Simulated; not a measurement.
# Run report: Ga12CN12O, single-point calculation (part 1 of 2)

System: Ga12CN12O (slab, 26 atoms in the cell).
Method: DFT PBE+D3(BJ), scalar-relativistic, plane waves, PAW, PAW set soft_1, no spin polarisation.

The structure derives from a Materials Project entry. Figures and captions count atoms from 1; the log counts them from 0 in places.

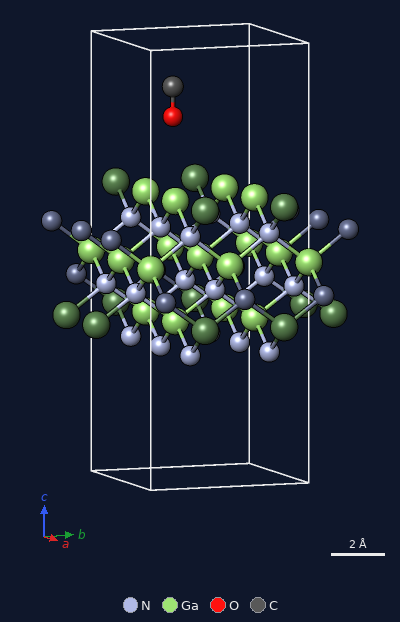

The input geometry (ball-and-stick view of the cell of the calculation, with the vacuum cut short, seen slightly off an axis; neighbours outside the cell are drawn fainter). An atom can appear more than once, as a periodic image.

## Input file
```yaml
crystal:
  lattice:
    - [6.3894493824, 0.0, 0.0]
    - [0.0, 6.3894493824, 0.0]
    - [0.0, 0.0, 24.653833299]
  atoms:
    - { symbol: "N", position: [0.0, 0.25, 0.1622465745] }
    - { symbol: "N", position: [0.0, 0.75, 0.1622465745] }
    - { symbol: "N", position: [0.5, 0.25, 0.1622465745] }
    - { symbol: "N", position: [0.5, 0.75, 0.1622465745] }
    - { symbol: Ga, position: [0.25, 0.25, 0.208061184] }
    - { symbol: Ga, position: [0.25, 0.75, 0.208061184] }
    - { symbol: Ga, position: [0.75, 0.25, 0.208061184] }
    - { symbol: Ga, position: [0.75, 0.75, 0.208061184] }
    - { symbol: "N", position: [0.25, 0.0, 0.2538757936] }
    - { symbol: "N", position: [0.25, 0.5, 0.2538757936] }
    - { symbol: "N", position: [0.75, 0.0, 0.2538757936] }
    - { symbol: "N", position: [0.75, 0.5, 0.2538757936] }
    - { symbol: Ga, position: [0.0, 0.0, 0.2981617464] }
    - { symbol: Ga, position: [0.0, 0.5, 0.2981617464] }
    - { symbol: Ga, position: [0.5, 0.0, 0.2981617464] }
    - { symbol: Ga, position: [0.5, 0.5, 0.2981617464] }
    - { symbol: "N", position: [0.0, 0.25, 0.3461561822] }
    - { symbol: "N", position: [0.0, 0.75, 0.3461561822] }
    - { symbol: "N", position: [0.5, 0.25, 0.3461561822] }
    - { symbol: "N", position: [0.5, 0.75, 0.3461561822] }
    - { symbol: Ga, position: [0.25, 0.25, 0.393603428] }
    - { symbol: Ga, position: [0.25, 0.75, 0.393603428] }
    - { symbol: Ga, position: [0.75, 0.25, 0.393603428] }
    - { symbol: Ga, position: [0.75, 0.75, 0.393603428] }
    - { symbol: O, position: [0.375, 0.375, 0.5112321944] }
    - { symbol: C, position: [0.375, 0.375, 0.5578780846] }
basis:
  ecutwfc: 420
kpoints:
  mp_grid: { grid: [4, 4, 1] }
hamiltonian:
  xc: pbe
  pseudopotentials: { kind: paw, paw: { folder: soft_1 } }
  dispersion: d3bj
scf:
  occupations: { method: gaussian, width: 0.05 }
output:
  forces: true
  eigenvalues: true
  write_density: true
  write_potential: true
  elf: true
  volumetric_format: npy
efield:
  axis: 3
  dipole_correction: true
  ramp_width: 0.04
```

Command:
```bash
dft run input.yaml --threads 4 --pin off --max-ram 12288MiB --backend cpu --events-out ev --progress --plain --runs-dir out
```

## Log
```
Engine: dft, aarch64-unknown-linux-gnu
Pseudopotentials: kind: paw
Pseudopotential: N, paw, valence charge 5, recommended cutoff 420 eV (normal), [file]
Pseudopotential: Ga, paw, valence charge 13, recommended cutoff 420 eV (normal), [file]
Pseudopotential: O, paw, valence charge 6, recommended cutoff 420 eV (normal), [file]
Pseudopotential: C, paw, valence charge 4, recommended cutoff 420 eV (normal), [file]
Functional definition: PBE
  parameter kappa = 0.804
  parameter beta = 0.06672455060314922
  exchange = pbe_x(kappa = kappa, mu = beta*pi^2/3)
  correlation = pbe_c(beta = beta)
Crystal: 26 atoms, lattice volume = 1006.494 Å³
Basis set: ecut = 420 eV, 19687 PW (Γ), exchange–correlation on 90×90×360 points (8 copies of the dense FFT grid, shifted against one another)
Bands: 139, of which v1, the nominal top of the filled ones, is band 113 counted from 1 (112 counted from 0)
Symmetry: 1 space group operations
Space group: P1 (ITA 1), of the structure as read, at distance tolerance 1.0e-4 Å
k-points: 10 of 16 (time reversal used)
Non-local potential: N, projectors of the file, l = 0: 2, l = 1: 2, l = 2: 1
Non-local potential: Ga, projectors of the file, l = 0: 2, l = 1: 2, l = 2: 3, l = 3: 1
Non-local potential: O, projectors of the file, l = 0: 2, l = 1: 2, l = 2: 1
Non-local potential: C, projectors of the file, l = 0: 2, l = 1: 2, l = 2: 1
PAW form: soft (Blöchl's): semilocal exchange-correlation on the pseudo side does not see the compensation charge
PAW one-centre angular grid: N, 110 points (default); XC on 64 Gauss nodes
PAW one-centre angular grid: Ga, 590 points (default); XC on 64 Gauss nodes
PAW one-centre angular grid: O, 110 points (default); XC on 64 Gauss nodes
PAW one-centre angular grid: C, 110 points (default); XC on 64 Gauss nodes
Initial wavefunctions: pseudopotential atomic-orbital guess
Functional: x = pbe(κ = 0.804, μ = 0.2195149727645171), c = pbe(β = 0.06672455060314922)
SCF iter   1: F=—  HF=-50843.221611 eV  |F-HF|=—  |Δ(HF+E_count)|=         —  Δρ=9.51e-2  dr2=3.59e2  ethr=3.10e-3  p=0.000 e·Å  D=2.25e-6 V/Å  ΔV_dip=-0.00 eV  dr2_dipole=1.08e2  V_vac-E_F(+/−)=8.38/8.38 eV  ⟨swp⟩=6.7  Hψ=5488  notcnv=0  defer=111
efield: sawtooth ramp at fractional position 0.8401 (placed from the atoms, in the widest stretch of the axis that holds none; the zero of the levels goes with the place), width 0.0400; the density the first Hamiltonian is built on has a dipole p = 0.000 e·Å; the dipole correction subtracts the counter field D = 2.25e-6 V/Å, which shifts the + side's vacuum level by -0.00 eV against the − side's; the planar-averaged density in the ramp window peaks in size at 3.9e-6 e/Å³
preconditioner: auto → LDOS  [metal: Δε(μ)=0.041 eV  Ē_g=14.548 eV  σ=0.050 eV  W_gap=0.42  n_scr=156 (ndim 8)  ℏωp=17.6 eV  f_vac=0.603  D(μ)=3.52/eV (n_scr^D=6)  β→1.0]
SCF iter   2: F=—  HF=-51012.105602 eV  |F-HF|=—  |Δ(HF+E_count)|=    1.69e2  Δρ=2.06e-1  dr2=6.09e3  ethr=3.10e-3  p=3.582 e·Å  D=6.44e-1 V/Å  ΔV_dip=-15.88 eV  dr2_dipole=5.37e3  V_vac-E_F(+/−)=-2.94/12.94 eV  ⟨swp⟩=18.7  Hψ=9614  notcnv=0  defer=209  recentre
SCF iter   3: F=—  HF=-50819.888300 eV  |F-HF|=—  |Δ(HF+E_count)|=    1.92e2  Δρ=4.67e-2  dr2=2.74e1  ethr=3.10e-3  p=0.342 e·Å  D=6.14e-2 V/Å  ΔV_dip=-1.51 eV  dr2_dipole=1.64e0  V_vac-E_F(+/−)=7.07/8.59 eV  ⟨swp⟩=7.1  Hψ=7181  notcnv=0  defer=181
SCF iter   4: F=—  HF=-50816.165050 eV  |F-HF|=—  |Δ(HF+E_count)|=    3.72e0  Δρ=2.23e-2  dr2=1.69e1  ethr=3.10e-3  p=-0.602 e·Å  D=-1.08e-1 V/Å  ΔV_dip=2.67 eV  dr2_dipole=5.93e-1  V_vac-E_F(+/−)=11.33/8.69 eV  ⟨swp⟩=4.5  Hψ=2978  notcnv=0  defer=185
SCF iter   5: F=—  HF=-50815.345870 eV  |F-HF|=—  |Δ(HF+E_count)|=   8.19e-1  Δρ=1.32e-2  dr2=4.12e0  ethr=3.10e-3  p=-0.557 e·Å  D=-1.00e-1 V/Å  ΔV_dip=2.47 eV  dr2_dipole=6.50e-1  V_vac-E_F(+/−)=11.03/8.58 eV  ⟨swp⟩=2.0  Hψ=2765  notcnv=0  defer=185
SCF iter   6: F=—  HF=-50815.218365 eV  |F-HF|=—  |Δ(HF+E_count)|=   1.28e-1  Δρ=8.64e-3  dr2=2.16e0  ethr=1.83e-3  p=-0.780 e·Å  D=-1.40e-1 V/Å  ΔV_dip=3.46 eV  dr2_dipole=1.07e0  V_vac-E_F(+/−)=11.88/8.44 eV  ⟨swp⟩=3.0  Hψ=2652  notcnv=0  defer=190
SCF iter   7: F=—  HF=-50814.930903 eV  |F-HF|=—  |Δ(HF+E_count)|=   2.87e-1  Δρ=2.86e-3  dr2=1.02e0  ethr=9.54e-4  p=-0.664 e·Å  D=-1.19e-1 V/Å  ΔV_dip=2.94 eV  dr2_dipole=5.72e-1  V_vac-E_F(+/−)=11.39/8.47 eV  ⟨swp⟩=2.8  Hψ=2756  notcnv=0  defer=185
SCF iter   8: F=—  HF=-50814.695148 eV  |F-HF|=—  |Δ(HF+E_count)|=   2.36e-1  Δρ=2.04e-3  dr2=6.34e-1  ethr=4.51e-4  p=-0.415 e·Å  D=-7.46e-2 V/Å  ΔV_dip=1.84 eV  dr2_dipole=3.39e-1  V_vac-E_F(+/−)=10.27/8.45 eV  ⟨swp⟩=2.5  Hψ=1451  notcnv=0  defer=187
SCF iter   9: F=—  HF=-50814.326876 eV  |F-HF|=—  |Δ(HF+E_count)|=   3.68e-1  Δρ=1.51e-3  dr2=1.60e-1  ethr=2.80e-4  p=0.184 e·Å  D=3.31e-2 V/Å  ΔV_dip=-0.82 eV  dr2_dipole=1.23e-1  V_vac-E_F(+/−)=7.58/8.41 eV  ⟨swp⟩=3.8  Hψ=2219  notcnv=0  defer=189
SCF iter  10: F=—  HF=-50814.213834 eV  |F-HF|=—  |Δ(HF+E_count)|=   1.13e-1  Δρ=1.61e-3  dr2=1.39e-1  ethr=7.07e-5  p=0.740 e·Å  D=1.33e-1 V/Å  ΔV_dip=-3.28 eV  dr2_dipole=4.18e-2  V_vac-E_F(+/−)=5.08/8.36 eV  ⟨swp⟩=4.7  Hψ=2915  notcnv=0  defer=178
SCF iter  11: F=—  HF=-50814.210261 eV  |F-HF|=—  |Δ(HF+E_count)|=   3.57e-3  Δρ=6.28e-4  dr2=4.39e-3  ethr=6.14e-5  p=0.746 e·Å  D=1.34e-1 V/Å  ΔV_dip=-3.30 eV  dr2_dipole=3.47e-6  V_vac-E_F(+/−)=5.04/8.34 eV  ⟨swp⟩=1.3  Hψ=1448  notcnv=0  defer=177
SCF iter  12: F=—  HF=-50814.209830 eV  |F-HF|=—  |Δ(HF+E_count)|=   4.31e-4  Δρ=3.66e-4  dr2=2.69e-3  ethr=1.94e-6  p=0.745 e·Å  D=1.34e-1 V/Å  ΔV_dip=-3.30 eV  dr2_dipole=5.06e-4  V_vac-E_F(+/−)=5.03/8.33 eV  ⟨swp⟩=2.2  Hψ=2090  notcnv=0  defer=177
SCF iter  13: F=—  HF=-50814.209860 eV  |F-HF|=—  |Δ(HF+E_count)|=   3.03e-5  Δρ=1.96e-4  dr2=5.03e-4  ethr=1.19e-6  p=0.742 e·Å  D=1.33e-1 V/Å  ΔV_dip=-3.29 eV  dr2_dipole=5.03e-5  V_vac-E_F(+/−)=5.04/8.33 eV  ⟨swp⟩=1.3  Hψ=1229  notcnv=0  defer=177
SCF iter  14: F=—  HF=-50814.209880 eV  |F-HF|=—  |Δ(HF+E_count)|=   1.94e-5  Δρ=8.01e-5  dr2=7.01e-5  ethr=2.23e-7  p=0.743 e·Å  D=1.34e-1 V/Å  ΔV_dip=-3.29 eV  dr2_dipole=9.50e-6  V_vac-E_F(+/−)=5.03/8.32 eV  ⟨swp⟩=2.1  Hψ=1776  notcnv=0  defer=177
SCF iter  15: F=—  HF=-50814.209751 eV  |F-HF|=—  |Δ(HF+E_count)|=   1.28e-4  Δρ=3.59e-5  dr2=1.30e-5  ethr=3.10e-8  p=0.743 e·Å  D=1.33e-1 V/Å  ΔV_dip=-3.29 eV  dr2_dipole=1.60e-6  V_vac-E_F(+/−)=5.03/8.32 eV  ⟨swp⟩=2.2  Hψ=2402  notcnv=0  defer=177
SCF iter  16: F=—  HF=-50814.209757 eV  |F-HF|=—  |Δ(HF+E_count)|=   5.60e-6  Δρ=1.42e-5  dr2=3.17e-6  ethr=5.76e-9  p=0.743 e·Å  D=1.34e-1 V/Å  ΔV_dip=-3.29 eV  dr2_dipole=8.43e-8  V_vac-E_F(+/−)=5.03/8.32 eV  ⟨swp⟩=2.2  Hψ=2332  notcnv=0  defer=177
SCF iter  17: F=—  HF=-50814.209759 eV  |F-HF|=—  |Δ(HF+E_count)|=   2.00e-6  Δρ=9.75e-6  dr2=1.26e-6  ethr=1.40e-9  p=0.743 e·Å  D=1.34e-1 V/Å  ΔV_dip=-3.29 eV  dr2_dipole=2.83e-8  V_vac-E_F(+/−)=5.03/8.32 eV  ⟨swp⟩=2.2  Hψ=2371  notcnv=0  defer=177
SCF iter  18: F=—  HF=-50814.209759 eV  |F-HF|=—  |Δ(HF+E_count)|=   6.39e-7  Δρ=3.97e-6  dr2=3.17e-7  ethr=5.57e-10  p=0.743 e·Å  D=1.34e-1 V/Å  ΔV_dip=-3.29 eV  dr2_dipole=1.74e-9  V_vac-E_F(+/−)=5.03/8.32 eV  ⟨swp⟩=2.0  Hψ=2347  notcnv=0  defer=177
SCF iter  19: F=—  HF=-50814.209760 eV  |F-HF|=—  |Δ(HF+E_count)|=   2.78e-7  Δρ=2.02e-6  dr2=1.05e-7  ethr=4.42e-11  p=0.743 e·Å  D=1.34e-1 V/Å  ΔV_dip=-3.29 eV  dr2_dipole=1.49e-9  V_vac-E_F(+/−)=5.03/8.32 eV  ⟨swp⟩=28.2  Hψ=14113  notcnv=0
SCF iter  20: F=-50814.209760 eV  HF=-50814.209760 eV  |F-HF|=8.01e-8  |Δ(HF+E_count)|=   1.70e-7  Δρ=1.44e-6  dr2=2.92e-8  ethr=4.42e-11  p=0.743 e·Å  D=1.34e-1 V/Å  ΔV_dip=-3.29 eV  dr2_dipole=3.42e-11  V_vac-E_F(+/−)=5.03/8.32 eV  ⟨swp⟩=13.9  Hψ=9931  notcnv=0
SCF 1 converged in 20 iterations: F = -50814.209760 eV  dr2 = 2.92e-8
  greatest PAW one-centre occupation: 0.995 electrons in one spin orbital (limit 2), on the Ga atom at site 14 (counted from 0), in its partial waves of l = 2
```

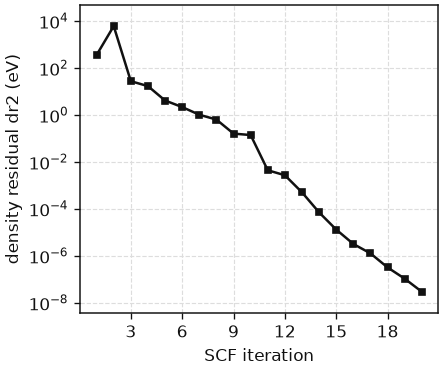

Convergence of the self-consistent field: density residual dr2 against the SCF iteration. The residual comes down, with one marked jump up, by a factor of about 15, at step 2.

```
WARN: The output density's exchange-correlation potential varies sharply where the density is thin. Do not read a vacuum level from v_tot or v_xc, or from such a field of the output density. On a cell that repeats whose density bears no net charge and no dipole along the vacuum's axis use v_es (v_loc + v_h of the components); under efield.dipole_correction with no amplitude use v_es + v_field, which holds any external_charges[].barrier, or the levels of the report's work_function block, which leave it out; under a non-zero efield.amplitude the vacuum is tilted and has no level; on a cell that repeats and bears such a dipole with no correction it is tilted too, and efield.dipole_correction with no amplitude gives each side of its ramp a level where efield: is served; in a cell that repeats whose density bears a net charge (total_charge, or a fill off its count) it is curved and has none; of a slab under crystal.periodic whose density bears no net charge use v_es, which has a level on each side, short of where the two are joined; of another it falls or rises all the way out and has none; of a slab beside external_charges read slab_vacuum_level instead, which it has where they leave it neutral. The grid or the basis barely resolves most such structure, and the values can differ between equally converged runs; as a rule a tighter scf.convergence.dr2_threshold does not remove it. Where the density itself ripples (under the LDA too) a higher basis.ecutwfc lessens it. The files hold the spikes' plane waves up to the density's cutoff. Files: v_tot_of_output_density and the like, and their columns of v_z.tsv (output.write_potential); v_xc_of_output_density and the like, and their columns of v_comp_z.tsv (output.write_potential_components). Measured: with its Gaussian average of σ = 0.25 Å subtracted twice, the exchange-correlation potential is over 0.1 eV at 2023 of the grid points where the equally averaged density (valence and model cores) is under 1e-3 e/Å³, and 0.491 eV at the most among them, at an averaged density of 1.5e-4 e/Å³. The input density's (outcome.potential() and, of a run that writes arrays, v_tot and v_xc) is over 0.1 eV, so measured, at 1997 points of its own thin density, 0.490 eV at the most. See output.write_potential in the manual, Limitations
SCF converged after 20 iterations
Free energy (F): -50814.209760 eV
Harris-Foulkes:  -50814.209760 eV  (|F-HF|=8.01e-8)
Internal energy: -50814.181543 eV  (E = F + TS)
E sigma→0 (E₀):  -50814.195652 eV
Entropy (-TS):   -0.028217 eV (-1.085 meV/atom)
Fermi energy:    -1.539351 eV
Dipole field:    D = 0.133640 V/Å  (p = 0.743336 e·Å, saw-weighted, corrected)
Work function:   Φ+ = 5.0285 eV   Φ− = 8.3233 eV
Levels:          The Fermi level and band energies are counted from a zero that moves with the ramp; work functions are not
--- Per-component energies (eV) ---
  E_band       = -2665.668559
  E_kinetic    = 3082.243613
  E_local      = -240081.990913  (includes V_loc(G=0)·N_el)
  E_nonlocal   = -592.617455
  E_hartree    = 120890.734668
  E_xc         = -1564.392801
  E_vxc        = -1688.382170  (∫ρ·V_xc dr)
  E_paw        = -25715.485450  (= ΣΔE_a)
  E_vpaw       = -5212.799412  (= ΣTr[D̂ρ^β])
  E_aug_tail   = 0.009223  (compensation charges beyond the density's cutoff)
  E_efield     = 0.049670  (sawtooth field / dipole correction)
  E_vefield    = 46.352898  (∫n·V_field dr)
  E_ewald      = 93171.528286
  E_disp       = -4.260385  (pairwise vdW)
  E_smearing   = -0.028217  (= −TS)
  E_closure    = -0.000000  (closes the sum)
  Σ components = -50814.209760   (vs F -50814.209760, Δ=0.00e0)
```

The PBE+D3(BJ) single point behind this (26 atoms in its input) needed 1.7 min of wall time on 4 threads of Arm Neoverse V2, with a peak memory of 3.2 GiB. The host was shared, and the program was a development build.
